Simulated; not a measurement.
# Relaxation around W on the Al site in Al₂O₃

W on the Al site in Al₂O₃, a crystal with space group R3̄c: charge state −1, in a supercell of 80 atoms whose total spin moment was set to 4 μB. The atoms were relaxed with PBEsol.

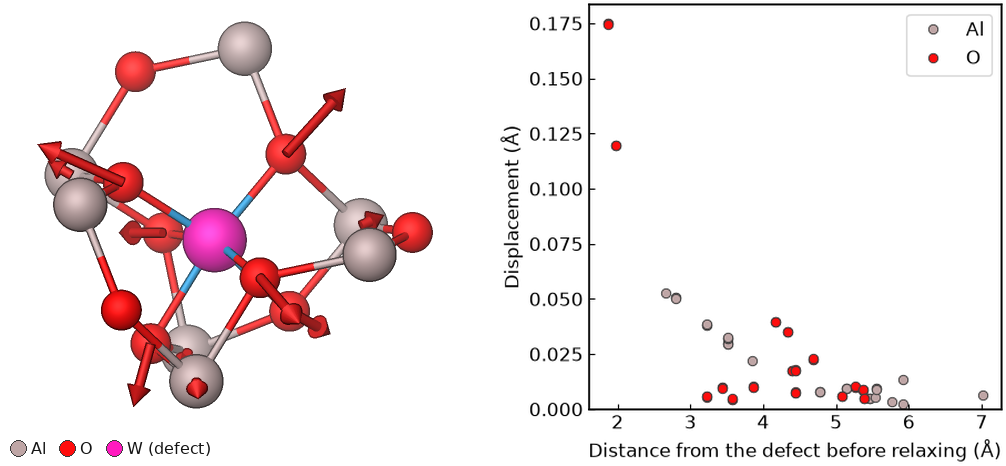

Left: the surroundings of the defect before relaxing, with arrows 9 times as long as the displacements. Right: how far each other atom moves.

The nearest neighbours of the W atom are six O. Their distance from it grows from 1.92 to 2.06 Å on average. The largest displacement of another atom is 0.17 Å; beyond 4.8 Å, half the shortest distance between a defect and its periodic image, no atom moves by more than 0.02 Å.

The run (relaxation of atoms, PBEsol, spin-polarised, Al31WO48, 80 atoms, charge -1, k-mesh 1×1×1, cutoff 420 eV) took 89 s on 4 threads of Arm Neoverse V1, shared host.
